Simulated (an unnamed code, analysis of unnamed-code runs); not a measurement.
# BaSnF6 (R-3), nudged elastic band: V_F hop (2.7 Å) (q = +1), part 3 of 3

Aim: the barrier of one jump in BaSnF6 (R-3) at charge +1: V_F hop (2.7 Å). The model is a cell of 64 host atoms with 1 F taken out; F is the atom that moves.

unnamed code; plane-wave PAW DFT, PBEsol; nudged elastic band between two relaxed defect structures at fixed charge in a uniform background.

So far: Starting point; Relaxation of the start point, charge +1; Relaxation of the end point, charge +1.

### 4. Nudged elastic band, charge +1

3 movable images are laid between the ends on a pair-potential path, which keeps atoms from colliding in the first guess. Each image feels the true force across the path and a spring force along it. The highest image is set to climb to the top of the path.

This step: plane-wave PAW DFT, PBEsol; nudged elastic band between two relaxed defect structures at fixed charge in a uniform background.

Input file qp1_c64k1.neb/input.yaml:

```yaml
crystal:
  lattice:
    - [7.42103037, 4.28453385, 4.90544117]
    - [-7.42103037, 4.28453385, 4.90544117]
    - [0.0, -8.5690678, 4.90544108]
  atoms:
    - { symbol: Ba, position: [0.0092102, 0.00802716, -0.0028863] }
    - { symbol: Sn, position: [0.25635746, 0.2533425, 0.25258494] }
    - { symbol: F, position: [0.13297194, 0.09095963, 0.28850008] }
    - { symbol: F, position: [0.28896185, 0.13191708, 0.08683281] }
    - { symbol: F, position: [0.41948349, 0.21585807, 0.37265142] }
    - { symbol: F, position: [0.22131536, 0.37312264, 0.41788314] }
    - { symbol: F, position: [0.38112932, 0.41776652, 0.22042327] }
    - { symbol: F, position: [0.09314666, 0.28782055, 0.13017491] }
    - { symbol: Ba, position: [0.00711059, 0.00518597, 0.50566851] }
    - { symbol: Sn, position: [0.24923635, 0.24804645, 0.74700254] }
    - { symbol: F, position: [0.1305149, 0.08181172, 0.7802255] }
    - { symbol: F, position: [0.28430995, 0.12956205, 0.58183163] }
    - { symbol: F, position: [0.41487599, 0.21463768, 0.86623206] }
    - { symbol: F, position: [0.21526046, 0.36745955, 0.91219816] }
    - { symbol: F, position: [0.369332, 0.41492131, 0.71539691] }
    - { symbol: F, position: [0.08470969, 0.2820589, 0.62697549] }
    - { symbol: Ba, position: [0.00373743, 0.49637984, -0.00149493] }
    - { symbol: Sn, position: [0.25296439, 0.74626387, 0.24997533] }
    - { symbol: F, position: [0.1305887, 0.58457421, 0.28752321] }
    - { symbol: F, position: [0.28065343, 0.62457898, 0.08254208] }
    - { symbol: F, position: [0.42048633, 0.70508634, 0.36421704] }
    - { symbol: F, position: [0.22302209, 0.86814863, 0.41631729] }
    - { symbol: F, position: [0.37360933, 0.91015258, 0.21377545] }
    - { symbol: F, position: [0.08435749, 0.78362294, 0.13532931] }
    - { symbol: Ba, position: [0.00056996, 0.49934273, 0.4996465] }
    - { symbol: Sn, position: [0.24822576, 0.75178073, 0.75002372] }
    - { symbol: F, position: [0.12807166, 0.58594195, 0.78285765] }
    - { symbol: F, position: [0.28468094, 0.63193168, 0.58582668] }
    - { symbol: F, position: [0.41298429, 0.71719575, 0.87127735] }
    - { symbol: F, position: [0.21347759, 0.87110479, 0.91563572] }
    - { symbol: F, position: [0.36852899, 0.91753363, 0.71703666] }
    - { symbol: F, position: [0.08351768, 0.78596985, 0.62835023] }
    - { symbol: Ba, position: [0.49715566, 0.00436936, -0.00384982] }
    - { symbol: Sn, position: [0.74895631, 0.25338839, 0.24545391] }
    - { symbol: F, position: [0.63137115, 0.0858578, 0.27976853] }
    - { symbol: F, position: [0.78622714, 0.13248598, 0.08240363] }
    - { symbol: F, position: [0.90685973, 0.22152062, 0.37701163] }
    - { symbol: F, position: [0.70517657, 0.38937352, 0.39543624] }
    - { symbol: F, position: [0.87725351, 0.41325312, 0.2126476] }
    - { symbol: F, position: [0.58549831, 0.28675911, 0.12187936] }
    - { symbol: Ba, position: [0.49869296, -0.00017734, 0.50052435] }
    - { symbol: Sn, position: [0.75239874, 0.24753185, 0.74900696] }
    - { symbol: F, position: [0.63262195, 0.08430774, 0.78779445] }
    - { symbol: F, position: [0.78459793, 0.12203688, 0.58605805] }
    - { symbol: F, position: [0.92022537, 0.21781593, 0.86888909] }
    - { symbol: F, position: [0.71867942, 0.37199043, 0.91122277] }
    - { symbol: F, position: [0.86958576, 0.41083056, 0.70756028] }
    - { symbol: F, position: [0.58716411, 0.28039287, 0.62697422] }
    - { symbol: Ba, position: [0.49105556, 0.49362546, -0.01247283] }
    - { symbol: Sn, position: [0.76225689, 0.77075068, 0.23936233] }
    - { symbol: F, position: [0.76573474, 0.61171321, 0.10237403] }
    - { symbol: F, position: [0.90889358, 0.71631842, 0.36335677] }
    - { symbol: F, position: [0.71248627, 0.86377921, 0.40802344] }
    - { symbol: F, position: [0.87903355, 0.93285566, 0.21045359] }
    - { symbol: F, position: [0.57595764, 0.76190484, 0.14378116] }
    - { symbol: Ba, position: [0.49475641, 0.49738882, 0.51254114] }
    - { symbol: Sn, position: [0.74883383, 0.74994135, 0.75579693] }
    - { symbol: F, position: [0.62525532, 0.58339682, 0.78387232] }
    - { symbol: F, position: [0.78377277, 0.63369221, 0.58790162] }
    - { symbol: F, position: [0.90808313, 0.70947399, 0.88008696] }
    - { symbol: F, position: [0.71068895, 0.8605306, 0.92708625] }
    - { symbol: F, position: [0.872098, 0.91560454, 0.72824197] }
    - { symbol: F, position: [0.58684418, 0.78873634, 0.63435496] }
total_charge: 1
basis:
  ecutwfc: 420
  xc_grid: 2
hamiltonian:
  xc: pbesol
kpoints:
  mp_grid: { grid: [1, 1, 1] }
scf:
  occupations: { method: fixed }
  max_iter: 120
output:
  forces: true
neb:
  images: 3
  f_tol: 0.04
  climbing: true
  initial_path: idpp
  max_iterations: 45
  order_check: false
  final_atoms:
    - { symbol: Ba, position: [0.00138277, -0.00035932, -0.0014501] }
    - { symbol: Sn, position: [0.25147821, 0.24699628, 0.25140339] }
[... 4 atom lines left out ...]
    - { symbol: F, position: [0.37300025, 0.4117293, 0.2170443] }
[... 30 atom lines left out ...]
    - { symbol: F, position: [0.71549692, 0.37261618, 0.4095135] }
    - { symbol: F, position: [0.86609953, 0.41965221, 0.20467226] }
    - { symbol: F, position: [0.58417925, 0.27980575, 0.12399563] }
[... 5 atom lines left out ...]
    - { symbol: F, position: [0.72207018, 0.37996488, 0.91723435] }
[... 2 atom lines left out ...]
    - { symbol: Ba, position: [0.48900066, 0.49014139, -0.00667613] }
    - { symbol: Sn, position: [0.74081305, 0.76147915, 0.26946631] }
    - { symbol: F, position: [0.64585073, 0.57501093, 0.26072181] }
    - { symbol: F, position: [0.90970646, 0.71283258, 0.36326936] }
    - { symbol: F, position: [0.71160854, 0.87804622, 0.43161379] }
    - { symbol: F, position: [0.86410866, 0.90771946, 0.21393249] }
    - { symbol: F, position: [0.60319587, 0.76456537, 0.11078882] }
[... 7 atom lines left out ...]
    - { symbol: F, position: [0.58404303, 0.78464599, 0.6313552] }
```

On the command line:

```sh
dft run input.yaml --threads 32 --pin off --max-ram 84787MiB --backend cuda --events-out ev --progress --plain --runs-dir out --max-vram 78GiB
```

Numbers of over 12 decimals in the logs are rounded to 6 here.

The program printed:

```text
[...]
Warning: neb: disabling space-group detection — the band's intermediate images generally break the endpoint symmetry, so no spatial operation reduces the k-mesh or symmetrises the density, except that a semilocal band can use its path's symmetry ahead of [...]
[...]
parallel-image band execution: 3 concurrent image workers
NEB image 0
[...]
Crystal: 63 atoms, lattice volume = 935.830 Å³
Basis set: ecut = 420 eV, 18341 PW (Γ), exchange–correlation on 144×144×144 points (8 copies of the dense FFT grid, shifted against one another)
Bands: 323, of which v1, the nominal top of the filled ones, is band 260 counted from 1 (259 counted from 0)
Symmetry: 1 space group operations
k-points: 1
[...]
SCF iter   1: F=—  HF=-132189.018584 eV  |F-HF|=—  |Δ(HF+E_count)|=         —  Δρ=9.37e-3  dr2=6.06e-1  ethr=1.77e-3  ⟨swp⟩=4.0  Hψ=1169  notcnv=0  defer=58
[...]
SCF iter   2: F=—  HF=-132188.858954 eV  |F-HF|=—  |Δ(HF+E_count)|=   1.60e-1  Δρ=1.94e-3  dr2=2.60e-2  ethr=1.16e-4  ⟨swp⟩=2.0  Hψ=490  notcnv=0  defer=61
[...]
SCF iter   9: F=-132188.854431 eV  HF=-132188.854431 eV  |F-HF|=1.05e-7  |Δ(HF+E_count)|=   3.45e-7  Δρ=2.21e-6  dr2=5.90e-8  ethr=1.92e-11  ⟨swp⟩=4.0  Hψ=1348  notcnv=0
SCF 1 converged in 9 iterations: F = -132188.854431 eV  dr2 = 5.90e-8
[...]
NSCF: frozen V_eff on 1 k-points
NEB image 4
[...]
SCF 2 converged in 9 iterations: F = -132188.854428 eV  dr2 = 5.85e-8
[...]
SCF 3 converged in 9 iterations: F = -132188.659012 eV  dr2 = 4.68e-8
[...]
SCF 4 converged in 9 iterations: F = -132188.504666 eV  dr2 = 3.71e-8
[...]
SCF 5 converged in 9 iterations: F = -132188.670761 eV  dr2 = 4.50e-8
[...]
SCF 6 converged in 9 iterations: F = -132188.747244 eV  dr2 = 5.21e-8
[...]
SCF 7 converged in 9 iterations: F = -132188.674685 eV  dr2 = 5.62e-8
[...]
SCF 8 converged in 9 iterations: F = -132188.749593 eV  dr2 = 4.65e-8
[...]
SCF 9 converged in 8 iterations: F = -132188.807696 eV  dr2 = 5.60e-8
[...]
SCF 10 converged in 8 iterations: F = -132188.769142 eV  dr2 = 8.81e-8
[...]
SCF 11 converged in 8 iterations: F = -132188.811983 eV  dr2 = 5.50e-8
[...]
SCF 12 converged in 8 iterations: F = -132188.821106 eV  dr2 = 1.27e-8
[...]
SCF 13 converged in 8 iterations: F = -132188.793761 eV  dr2 = 1.82e-8
[...]
SCF 14 converged in 8 iterations: F = -132188.824573 eV  dr2 = 1.35e-8
[...]
SCF 15 converged in 6 iterations: F = -132188.823444 eV  dr2 = 9.82e-8
[...]
SCF 16 converged in 7 iterations: F = -132188.797375 eV  dr2 = 3.41e-8
[...]
SCF 17 converged in 6 iterations: F = -132188.825969 eV  dr2 = 8.41e-8
[...]
SCF 18 converged in 7 iterations: F = -132188.798561 eV  dr2 = 1.78e-8
[...]
SCF 19 converged in 7 iterations: F = -132188.825252 eV  dr2 = 2.79e-8
[...]
SCF 20 converged in 6 iterations: F = -132188.798760 eV  dr2 = 1.20e-8
[...]
SCF 21 converged in 7 iterations: F = -132188.826376 eV  dr2 = 1.94e-8
[...]
SCF converged after 6 iterations
[...]
- { symbol: F, position: [0.378850, 0.414108, 0.218876] }
    - { symbol: F, position: [0.092898, 0.283533, 0.128641] }
    - { symbol: Ba, position: [0.007530, 0.004849, 0.505128] }
    - { symbol: Sn, position: [0.247727, 0.247268, 0.746072] }
    - { symbol: F, position: [0.129262, 0.081700, 0.780130] }
    - { symbol: F, position: [0.282364, 0.128948, 0.580536] }
    - { symbol: F, position: [0.413826, 0.215285, 0.865197] }
    - { symbol: F, position: [0.214672, 0.366971, 0.912105] }
    - { symbol: F, position: [0.366535, 0.413815, 0.712694] }
    - { symbol: F, position: [0.083376, 0.282601, 0.627315] }
    - { symbol: Ba, position: [0.010640, 0.493075, -0.002639] }
    - { symbol: Sn, position: [0.255747, 0.746770, 0.250175] }
    - { symbol: F, position: [0.133804, 0.585193, 0.288682] }
    - { symbol: F, position: [0.283065, 0.624586, 0.082346] }
    - { symbol: F, position: [0.427485, 0.703270, 0.356593] }
    - { symbol: F, position: [0.228559, 0.866364, 0.418819] }
    - { symbol: F, position: [0.373603, 0.912145, 0.214642] }
    - { symbol: F, position: [0.086695, 0.781608, 0.134786] }
    - { symbol: Ba, position: [0.000644, 0.499083, 0.498004] }
    - { symbol: Sn, position: [0.249523, 0.751498, 0.748385] }
    - { symbol: F, position: [0.128683, 0.585726, 0.781202] }
    - { symbol: F, position: [0.287160, 0.632316, 0.584041] }
    - { symbol: F, position: [0.412867, 0.716366, 0.870506] }
    - { symbol: F, position: [0.211107, 0.869009, 0.913206] }
    - { symbol: F, position: [0.369307, 0.918694, 0.717606] }
    - { symbol: F, position: [0.085051, 0.784103, 0.625739] }
    - { symbol: Ba, position: [0.499197, 0.004029, -0.002937] }
    - { symbol: Sn, position: [0.751605, 0.252855, 0.244930] }
    - { symbol: F, position: [0.635228, 0.086566, 0.283951] }
    - { symbol: F, position: [0.788319, 0.130050, 0.082917] }
    - { symbol: F, position: [0.910300, 0.219378, 0.375249] }
    - { symbol: F, position: [0.710546, 0.386473, 0.397821] }
    - { symbol: F, position: [0.882691, 0.410081, 0.209790] }
    - { symbol: F, position: [0.586001, 0.281349, 0.121346] }
    - { symbol: Ba, position: [0.498378, 0.004742, 0.505177] }
    - { symbol: Sn, position: [0.753967, 0.251568, 0.751639] }
    - { symbol: F, position: [0.632127, 0.089072, 0.788575] }
    - { symbol: F, position: [0.787187, 0.125615, 0.589768] }
    - { symbol: F, position: [0.920734, 0.218386, 0.870741] }
    - { symbol: F, position: [0.722841, 0.377363, 0.914936] }
    - { symbol: F, position: [0.872716, 0.413916, 0.710715] }
    - { symbol: F, position: [0.588876, 0.284784, 0.629283] }
    - { symbol: Ba, position: [0.486302, 0.491108, -0.012486] }
    - { symbol: Sn, position: [0.749116, 0.772885, 0.254947] }
    - { symbol: F, position: [0.705282, 0.579932, 0.176635] }
    - { symbol: F, position: [0.910863, 0.729136, 0.368631] }
    - { symbol: F, position: [0.706243, 0.869838, 0.422844] }
    - { symbol: F, position: [0.872231, 0.922123, 0.207992] }
    - { symbol: F, position: [0.585028, 0.789980, 0.131404] }
    - { symbol: Ba, position: [0.494467, 0.495535, 0.509692] }
    - { symbol: Sn, position: [0.747200, 0.747327, 0.754153] }
    - { symbol: F, position: [0.623084, 0.582267, 0.784591] }
    - { symbol: F, position: [0.781652, 0.630624, 0.586325] }
    - { symbol: F, position: [0.898694, 0.702357, 0.887028] }
    - { symbol: F, position: [0.711663, 0.866771, 0.919326] }
    - { symbol: F, position: [0.876118, 0.908439, 0.725533] }
    - { symbol: F, position: [0.584396, 0.785619, 0.633537] }
```

The job ended after 8.5 s (1 × NVIDIA GB200 with 32 threads of Arm Neoverse V2, shared host; peak memory 1.6 GiB; 32 s of CPU time).

The path, image by image:

```
image  path (Å)  energy (eV)     F51: x, y, z (Å)
    0     0.000       0.0000  1.143, 5.024, 7.259
    1     0.614       0.0292  1.058, 4.546, 7.190
    2     1.227       0.0557  0.930, 3.993, 7.171
    3     1.870       0.0281  0.728, 3.451, 7.193
    4     2.513       0.0000  0.526, 2.997, 7.268
```

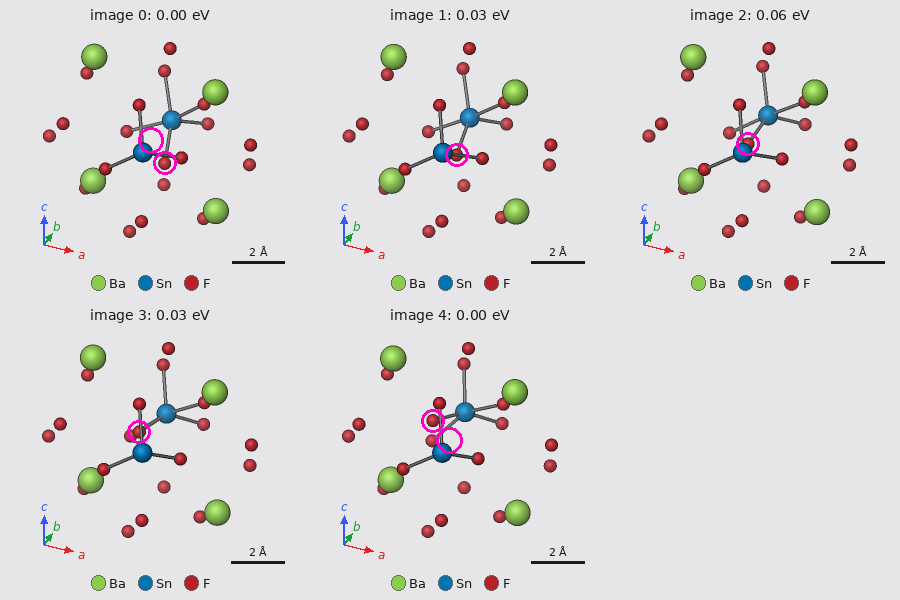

Images along the path; F51 is ringed. A ring with no atom in it marks the middle of the ideal hop. Bonds to atoms that aren't drawn are left out.

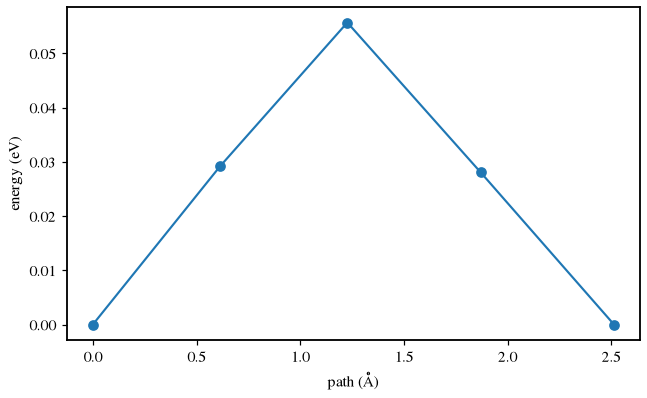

Energy along the path.

Numbers from this step:

```
free energy      : -132188.7988 eV
barrier forward  : 0.05567 eV
barrier backward : 0.05567 eV
end less start   : 3.50e-6 eV
hop length       : 2.120 Å
```

Track of the atom that was set to move:

```
image  x (Å)  y (Å)  z (Å)  nearest neighbour  distance (Å)
    0  1.143  5.024  7.259                 Sn         1.942
    1  1.058  4.546   7.19                 Sn         1.936
    2   0.93  3.993  7.171                 Sn         1.932
    3  0.728  3.451  7.193                 Sn         1.934
    4  0.526  2.997  7.268                 Sn         1.941
```

The band met its tolerance of 0.04 eV/Å after 7 iterations, with image 2 on top (the start counts as 0). F51, which moves farthest between the ends, has 1 Sn at 1.94 Å nearest at the start and 1 Sn at 1.93 Å at the top.

### 5. Results

| Item | Value |
| --- | --- |
| barrier forward | 0.06 eV |
| barrier backward | 0.06 eV |
| end less start | 0.00 eV |
| hop length | 2.12 Å |
| band iterations, as the log counts them | 7 |

The top of the band lies 0.06 eV above the start and 0.06 eV above the end. The order of the top as a saddle was not checked for all atoms, so a bent path could be lower. No image-charge correction is applied; it largely cancels along a path if the charge stays localised alike. What this leaves open: sampling at the zone centre alone can move energies of charged and open-shell states by tenths of an eV or more in cells of this size; spin–orbit coupling, which can matter with heavy atoms, is left out.

[Logs are printed without paths, hosts, clocks, repeated set-up lines and the standing remarks that a program may print on its own settings, such as how far it seeks lower states.]

[Hosts, paths, dates, database ids (printed as entryN), source tags and the programs' standing remarks are cut or masked in the printed files.]
